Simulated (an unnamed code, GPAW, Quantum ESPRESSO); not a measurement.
# Bands by layer and vacuum level of monolayer T-NiS2, part 5 of 7

Wanted: the bands by layer, the work function or ionisation potential, and valence spectra of monolayer T-NiS2.

unnamed code, Quantum ESPRESSO 7.5 and GPAW 26.7.0; DFT, PBEsol, plane-wave PAW, default files, scalar-relativistic (the session's first sound run).

So far, gap on the k-mesh (eV): step 3 (relaxing the atoms, PBEsol) 0.763; step 4 (bands by layer, PBEsol) 0.479; step 5 (Quantum ESPRESSO: self-consistent run) 0.483.

## (8) Quantum ESPRESSO: bands

Level of this step: DFT, PBEsol, plane waves, ultrasoft GBRV pseudopotentials, scalar-relativistic (Quantum ESPRESSO).

The bands are solved at chosen points on the fixed potential, and their plane-wave coefficients give each state's share by layer.

Input file bands.in:

```
&control
  calculation = 'bands'
  prefix = 'pes'
  outdir = './tmp'
  pseudo_dir = './pp'
  verbosity = 'high'
/
&system
  ibrav = 0
  nat = 3
  ntyp = 2
  ecutwfc = 40.0
  ecutrho = 200.0
  occupations = 'smearing'
  nbnd = 24
  smearing = 'fd'
  degauss = 0.00147
  nspin = 2
  starting_magnetization(2) = 0.056
/
&electrons
  conv_thr = 1.8e-08
  mixing_beta = 0.3
  electron_maxstep = 120
  mixing_mode = 'local-TF'
  diago_full_acc = .true.
/
ATOMIC_SPECIES
S 32.0600 s_pbesol_v1.4.uspp.F.UPF
Ni 58.6934 ni_pbesol_v1.4.uspp.F.UPF
CELL_PARAMETERS angstrom
 3.282182835 0.000000000 -0.000000000
 -1.641091417 2.842453715 -0.000000000
 -0.000000000 -0.000000000 17.360152070
ATOMIC_POSITIONS crystal
S -0.000000000 0.000000000 0.566878279
Ni 0.666666667 0.333333333 0.500000000
S 0.333333333 0.666666667 0.433121721
K_POINTS crystal
48
 0.33333333 0.33333333 0.00000000 1
 0.31666667 0.31666667 0.00000000 1
 0.30000000 0.30000000 0.00000000 1
 0.28333333 0.28333333 0.00000000 1
 0.26666667 0.26666667 0.00000000 1
 0.25000000 0.25000000 0.00000000 1
 ! [... 40 more points ...]
 0.36666667 0.26666667 0.00000000 1
 0.35000000 0.30000000 0.00000000 1
```

The run is started by

```sh
$ OMP_NUM_THREADS=1 mpirun -n 4 pw.x -nk 4 -in bands.in > bands.out
```

Output:

```text
[banner, memory and clock lines left out]
Program PWSCF v.7.5 starts

          URL

     Atomic positions and unit cell read from directory:
     ./tmp/pes.save/

     Message from routine setup:
     using ibrav=0 with symmetry is DISCOURAGED, use correct ibrav instead

     G-vector sticks info

     bravais-lattice index     =            0
     lattice parameter (alat)  =       6.2024  a.u.
     unit-cell volume          =    1092.9651 (a.u.)^3
     number of atoms/cell      =            3
     number of atomic types    =            2
     number of electrons       =        30.00
     number of Kohn-Sham states=           24
     kinetic-energy cutoff     =      40.0000  Ry
     charge density cutoff     =     200.0000  Ry
     Exchange-correlation= SLA  PW   PSX  PSC
                           (   1   4  10   8   0   0   0)

     celldm(1)=   6.202427  celldm(2)=   0.000000  celldm(3)=   0.000000
     celldm(4)=   0.000000  celldm(5)=   0.000000  celldm(6)=   0.000000

     crystal axes: (cart. coord. in units of alat)
               a(1) = (   1.000000   0.000000  -0.000000 )
               a(2) = (  -0.500000   0.866025  -0.000000 )
               a(3) = (  -0.000000  -0.000000   5.289209 )

     reciprocal axes: (cart. coord. in units 2 pi/alat)
               b(1) = (  1.000000  0.577350  0.000000 )
               b(2) = (  0.000000  1.154701  0.000000 )
               b(3) = (  0.000000  0.000000  0.189064 )

     PseudoPot. # 1 for S  read from file:
     ./pp/s_pbesol_v1.4.uspp.F.UPF
     Pseudo is Ultrasoft + core correction, Zval =  6.0
     Generated by new atomic code, or converted to UPF format
     Using radial grid of  907 points,  6 beta functions with:
                l(1) =   0
                l(2) =   0
                l(3) =   1
                l(4) =   1
                l(5) =   2
                l(6) =   2
     Q(r) pseudized with  8 coefficients,  rinner =    1.300   1.300   1.300
                                                       1.300   1.300

     PseudoPot. # 2 for Ni read from file:
     ./pp/ni_pbesol_v1.4.uspp.F.UPF
     Pseudo is Ultrasoft + core correction, Zval = 18.0
     Generated by new atomic code, or converted to UPF format
     Using radial grid of  865 points,  6 beta functions with:
                l(1) =   0
                l(2) =   0
                l(3) =   1
                l(4) =   1
                l(5) =   2
                l(6) =   2
     Q(r) pseudized with 10 coefficients,  rinner =    0.980   0.980   0.980
                                                       0.980   0.980

     atomic species   valence    mass     pseudopotential
     S                 6.00    32.06000     S ( 1.00)
     Ni               18.00    58.69340     Ni( 1.00)

     Starting magnetic structure
     atomic species   magnetization
     S               0.000
     Ni              0.056

     12 Sym. Ops., with inversion, found ( 6 have fractional translation)

                                    s                        frac. trans.

      isym =  1     identity

 cryst.   s( 1) = (     1          0          0      )
                  (     0          1          0      )
                  (     0          0          1      )

 cart.    s( 1) = (  1.0000000  0.0000000  0.0000000 )
                  (  0.0000000  1.0000000  0.0000000 )
                  (  0.0000000  0.0000000  1.0000000 )

      isym =  2     180 deg rotation - cart. axis [1,0,0]

 cryst.   s( 2) = (     1          0          0      )    f =( -0.3333333 )
                  (    -1         -1          0      )       (  0.3333333 )
                  (     0          0         -1      )       (  0.0000000 )

 cart.    s( 2) = (  1.0000000 -0.0000000  0.0000000 )    f =( -0.5000000 )
                  (  0.0000000 -1.0000000  0.0000000 )       (  0.2886751 )
                  (  0.0000000  0.0000000 -1.0000000 )       (  0.0000000 )

      isym =  3     120 deg rotation - cryst. axis [0,0,1]

 cryst.   s( 3) = (     0          1          0      )
                  (    -1         -1          0      )
                  (     0          0          1      )

 cart.    s( 3) = ( -0.5000000 -0.8660254  0.0000000 )
                  (  0.8660254 -0.5000000  0.0000000 )
                  (  0.0000000  0.0000000  1.0000000 )

      isym =  4     120 deg rotation - cryst. axis [0,0,-1]

 cryst.   s( 4) = (    -1         -1          0      )
                  (     1          0          0      )
                  (     0          0          1      )

 cart.    s( 4) = ( -0.5000000  0.8660254  0.0000000 )
                  ( -0.8660254 -0.5000000  0.0000000 )
                  (  0.0000000  0.0000000  1.0000000 )

      isym =  5     180 deg rotation - cryst. axis [0,1,0]

 cryst.   s( 5) = (    -1         -1          0      )    f =( -0.3333333 )
                  (     0          1          0      )       (  0.3333333 )
                  (     0          0         -1      )       (  0.0000000 )

 cart.    s( 5) = ( -0.5000000 -0.8660254  0.0000000 )    f =( -0.5000000 )
                  ( -0.8660254  0.5000000  0.0000000 )       (  0.2886751 )
                  (  0.0000000  0.0000000 -1.0000000 )       (  0.0000000 )

      isym =  6     180 deg rotation - cryst. axis [1,1,0]

 cryst.   s( 6) = (     0          1          0      )    f =( -0.3333333 )
                  (     1          0          0      )       (  0.3333333 )
                  (     0          0         -1      )       (  0.0000000 )

 cart.    s( 6) = ( -0.5000000  0.8660254  0.0000000 )    f =( -0.5000000 )
                  (  0.8660254  0.5000000  0.0000000 )       (  0.2886751 )
                  (  0.0000000  0.0000000 -1.0000000 )       (  0.0000000 )

      isym =  7     inversion

 cryst.   s( 7) = (    -1          0          0      )    f =( -0.3333333 )
                  (     0         -1          0      )       (  0.3333333 )
                  (     0          0         -1      )       (  0.0000000 )

 cart.    s( 7) = ( -1.0000000 -0.0000000  0.0000000 )    f =( -0.5000000 )
                  (  0.0000000 -1.0000000  0.0000000 )       (  0.2886751 )
                  (  0.0000000  0.0000000 -1.0000000 )       (  0.0000000 )

      isym =  8     inv. 180 deg rotation - cart. axis [1,0,0]

 cryst.   s( 8) = (    -1          0          0      )
                  (     1          1          0      )
                  (     0          0          1      )

 cart.    s( 8) = ( -1.0000000  0.0000000  0.0000000 )
                  (  0.0000000  1.0000000  0.0000000 )
                  (  0.0000000  0.0000000  1.0000000 )

      isym =  9     inv. 120 deg rotation - cryst. axis [0,0,1]

 cryst.   s( 9) = (     0         -1          0      )    f =( -0.3333333 )
[...]
k(    9) = (   0.2000000   0.3464102   0.0000000), wk =   0.0208333
        k(   10) = (   0.1833333   0.3175426   0.0000000), wk =   0.0208333
        k(   11) = (   0.1666667   0.2886751   0.0000000), wk =   0.0208333
        k(   12) = (   0.1500000   0.2598076   0.0000000), wk =   0.0208333
        k(   13) = (   0.1333333   0.2309401   0.0000000), wk =   0.0208333
        k(   14) = (   0.1166667   0.2020726   0.0000000), wk =   0.0208333
        k(   15) = (   0.1000000   0.1732051   0.0000000), wk =   0.0208333
        k(   16) = (   0.0833333   0.1443376   0.0000000), wk =   0.0208333
[...]
cryst. coord.
[...]
k(   41) = (   0.4666667   0.0666667   0.0000000), wk =   0.0208333
        k(   42) = (   0.4500000   0.1000000   0.0000000), wk =   0.0208333
        k(   43) = (   0.4333333   0.1333333   0.0000000), wk =   0.0208333
        k(   44) = (   0.4166667   0.1666667   0.0000000), wk =   0.0208333
        k(   45) = (   0.4000000   0.2000000   0.0000000), wk =   0.0208333
        k(   46) = (   0.3833333   0.2333333   0.0000000), wk =   0.0208333
        k(   47) = (   0.3666667   0.2666667   0.0000000), wk =   0.0208333
        k(   48) = (   0.3500000   0.3000000   0.0000000), wk =   0.0208333

     Dense  grid:    52071 G-vectors     FFT dimensions: (  27,  27, 150)

     Smooth grid:    37405 G-vectors     FFT dimensions: (  27,  27, 135)

     Check: negative core charge=   -0.000004
     Generating pointlists ...
     new r_m :   0.2793 (alat units)  1.7324 (a.u.) for type    1
     new r_m :   0.2793 (alat units)  1.7324 (a.u.) for type    2

     The potential is recalculated from file :
     ./tmp/pes.save/charge-density

     negative rho (up, down):  5.472E-04 5.473E-04
     Starting wfcs are   21 randomized atomic wfcs +    3 random wfcs

     Band Structure Calculation
     Davidson diagonalization with overlap

     Computing kpt #:     1  of    24 on this pool

     Computing kpt #:     2  of    24 on this pool

     Computing kpt #:     3  of    24 on this pool

     Computing kpt #:     4  of    24 on this pool
     c_bands:  1 eigenvalues not converged

     Computing kpt #:     5  of    24 on this pool

     Computing kpt #:     6  of    24 on this pool

     Computing kpt #:     7  of    24 on this pool

     Computing kpt #:     8  of    24 on this pool

     Computing kpt #:     9  of    24 on this pool

     Computing kpt #:    10  of    24 on this pool

     Computing kpt #:    11  of    24 on this pool

     Computing kpt #:    12  of    24 on this pool

     Computing kpt #:    13  of    24 on this pool

     Computing kpt #:    14  of    24 on this pool

     Computing kpt #:    15  of    24 on this pool

     Computing kpt #:    16  of    24 on this pool

     Computing kpt #:    17  of    24 on this pool

     Computing kpt #:    18  of    24 on this pool

     Computing kpt #:    19  of    24 on this pool

     Computing kpt #:    20  of    24 on this pool

     Computing kpt #:    21  of    24 on this pool

     Computing kpt #:    22  of    24 on this pool

     Computing kpt #:    23  of    24 on this pool

     Computing kpt #:    24  of    24 on this pool

     ethr =  6.00E-11,  avg # of iterations = 63.2

     End of band structure calculation

 ------ SPIN UP ------------

          k = 0.3333 0.5774 0.0000 (  4674 PWs)   bands (ev):

  -105.2571 -65.8070 -65.8070 -65.7544 -13.7195 -13.7195  -7.1121  -6.7711
    -6.7711  -4.6388  -4.6388  -4.5066  -3.7575  -2.8602  -2.8602  -0.5012
    -0.5012   5.6002   7.3159   7.3159   8.4267   8.7224   9.0026   9.0026

          k = 0.3167 0.5485 0.0000 (  4658 PWs)   bands (ev):

  -105.2570 -65.8073 -65.8066 -65.7543 -13.7925 -13.6632  -7.1518  -6.8054
    -6.6606  -4.7303  -4.6565  -4.3999  -3.7478  -2.9177  -2.8007  -0.5967
    -0.3912   5.6052   7.0600   7.5165   8.4726   8.5686   8.9239   9.0027

          k = 0.3000 0.5196 0.0000 (  4664 PWs)   bands (ev):

  -105.2571 -65.8075 -65.8062 -65.7544 -13.8955 -13.6127  -7.1872  -6.8350
    -6.4879  -4.8510  -4.6995  -4.2411  -3.7176  -2.9862  -2.7230  -0.6798
    -0.2714   5.6253   6.7412   7.7370   8.3477   8.4588   8.5711   9.0569

          k = 0.2833 0.4907 0.0000 (  4656 PWs)   bands (ev):

  -105.2571 -65.8077 -65.8058 -65.7544 -14.0280 -13.5703  -7.1719  -6.8591
    -6.3050  -4.9493  -4.7685  -4.0738  -3.6678  -3.0585  -2.6268  -0.7451
    -0.1559   5.6602   6.4269   7.9233   8.1127   8.2019   8.3014   9.0172

          k = 0.2667 0.4619 0.0000 (  4648 PWs)   bands (ev):

  -105.2571 -65.8077 -65.8054 -65.7544 -14.1867 -13.5379  -7.0994  -6.8763
    -6.1285  -5.0167  -4.8613  -3.9013  -3.6060  -3.1225  -2.5143  -0.7888
    -0.0579   5.7021   6.1443   7.6484   7.8830   8.0857   8.3362   8.6174

          k = 0.2500 0.4330 0.0000 (  4668 PWs)   bands (ev):

  -105.2571 -65.8077 -65.8051 -65.7545 -14.3668 -13.5173  -6.9731  -6.8849
[...]
k = 0.2333 0.4041 0.0000 (  4674 PWs)   bands (ev):

[...]
k = 0.2167 0.3753 0.0000 (  4668 PWs)   bands (ev):

[...]
k = 0.2000 0.3464 0.0000 (  4678 PWs)   bands (ev):

[...]
k = 0.1833 0.3175 0.0000 (  4676 PWs)   bands (ev):

[...]
k = 0.1667 0.2887 0.0000 (  4662 PWs)   bands (ev):

[...]
k = 0.1500 0.2598 0.0000 (  4670 PWs)   bands (ev):

[...]
k = 0.1333 0.2309 0.0000 (  4680 PWs)   bands (ev):

[...]
k = 0.1167 0.2021 0.0000 (  4655 PWs)   bands (ev):

[...]
k = 0.1000 0.1732 0.0000 (  4659 PWs)   bands (ev):

[...]
k = 0.0833 0.1443 0.0000 (  4667 PWs)   bands (ev):

[...]
------ SPIN DOWN ----------

[...]
k = 0.4667 0.3464 0.0000 (  4694 PWs)   bands (ev):

[...]
k = 0.4500 0.3753 0.0000 (  4694 PWs)   bands (ev):

[...]
k = 0.4333 0.4041 0.0000 (  4672 PWs)   bands (ev):

[...]
k = 0.4167 0.4330 0.0000 (  4668 PWs)   bands (ev):

[...]
k = 0.4000 0.4619 0.0000 (  4668 PWs)   bands (ev):

[...]
k = 0.3833 0.4907 0.0000 (  4646 PWs)   bands (ev):

[...]
-6.2376  -5.0189  -4.6709  -4.1286  -3.7022  -2.9629  -2.7850  -0.6121
    -0.2043   5.4944   6.9873   7.1367   7.6091   8.3058   9.0561   9.0901

          k = 0.3667 0.5196 0.0000 (  4648 PWs)   bands (ev):

  -105.2568 -65.8074 -65.8059 -65.7541 -13.8394 -13.6546  -7.3249  -6.6887
    -6.5015  -4.8826  -4.6549  -4.2623  -3.7290  -2.9344  -2.7919  -0.6273
    -0.2983   5.5779   7.0364   7.3034   8.0486   8.5514   8.9952   9.1546

          k = 0.3500 0.5485 0.0000 (  4656 PWs)   bands (ev):

  -105.2568 -65.8071 -65.8064 -65.7541 -13.7791 -13.6749  -7.1822  -6.7320
    -6.7043  -4.7418  -4.6408  -4.4049  -3.7493  -2.9028  -2.8175  -0.5853
    -0.3994   5.5995   7.1505   7.3967   8.4870   8.5082   8.9487   9.1065

     XML data file, pseudopotentials, collected wavefunctions

```

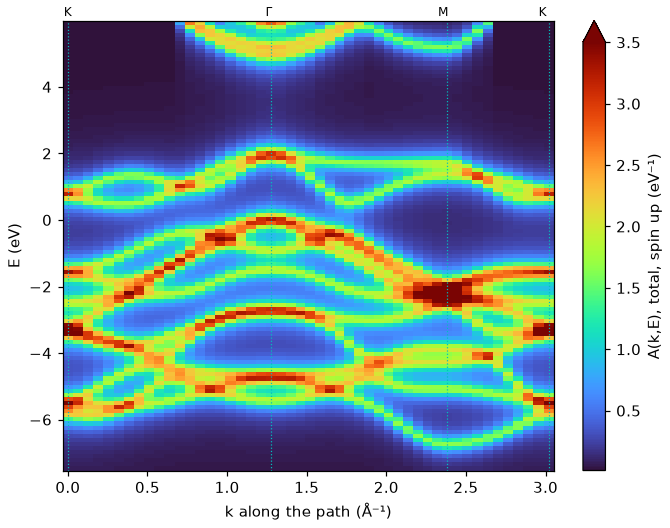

A(k,E), total, spin up over k along the path and E. Zero: valence-band maximum.

Peaks of A(k,E) at the labelled points: for each region the eleven nearest the zero at most, each over 6 % of that point's highest, and the highest may be left out; weight and spread sum the levels within three half widths or 0.3 eV, so near peaks share levels. Peaks of the spectral function, the first 40 of 61 rows:

```csv
point,weight on,E (eV),A (1/eV),weight near the peak,rms spread of levels (eV)
K,total,-5.49,7.317,6,0.161
K,total,-3.31,9.092,6,0.062
K,total,-2.47,4.072,2,0
K,total,-1.57,6.712,4,0
K,total,0.79,6.456,4,0
K,top,-5.49,0.486,0.378,0.155
K,top,-3.33,1.222,0.813,0.058
K,top,-1.57,0.676,0.408,0
K,top,0.79,1.02,0.636,0
K,middle,-5.49,1.885,1.461,0.154
K,middle,-3.35,3.168,1.917,0.029
K,middle,-2.47,2.351,1.27,0
K,middle,-1.57,3.589,2.16,0
K,middle,0.79,1.653,1.013,0
Γ,total,-5.43,3.716,2,0
Γ,total,-4.73,6.691,4,0
Γ,total,-2.73,6.619,4,0
Γ,total,-1.49,3.849,4,0.297
Γ,total,-0.91,3.947,4,0.297
Γ,total,-0.01,6.693,4,0
Γ,total,1.95,6.518,4,0
Γ,total,4.97,4.522,4,0.15
Γ,total,5.19,4.659,4,0.15
Γ,top,-5.43,0.614,0.379,0
Γ,top,-4.75,0.143,0.057,0
Γ,top,-1.49,0.55,0.742,0.289
Γ,top,-0.91,0.793,0.742,0.289
Γ,top,-0.01,0.465,0.26,0
Γ,top,1.95,0.526,0.319,0
Γ,top,5.19,1.19,1.011,0.149
Γ,middle,-5.41,1.485,0.742,0
Γ,middle,-4.71,3.789,2.296,0
Γ,middle,-2.73,4.871,3.007,0
Γ,middle,-1.49,1.291,1.173,0.294
Γ,middle,-0.91,1.036,1.173,0.294
Γ,middle,-0.01,0.878,0.487,0
Γ,middle,1.95,1.259,0.771,0
Γ,middle,5.23,0.382,0.222,0.084
M,total,-6.73,3.3,2,0
M,total,-5.07,3.596,2,0
```

Levels are drawn here with a half width of 0.2 eV, so heights of A(k,E) don't compare between steps with other widths.

[end of part 5 of 7]

[Logs are printed without paths, hosts, clocks, repeated set-up lines and the standing remarks that a program may print on its own settings, such as how far it seeks lower states.]

[Hosts, paths, dates, database ids (printed as entryN), source tags and the programs' standing remarks are cut or masked in the printed files.]

[Maps of the electrostatic potential energy from the unnamed code leave out the sawtooth potential of an applied field or a dipole correction, so their vacuum need not be flat; work functions include it.]
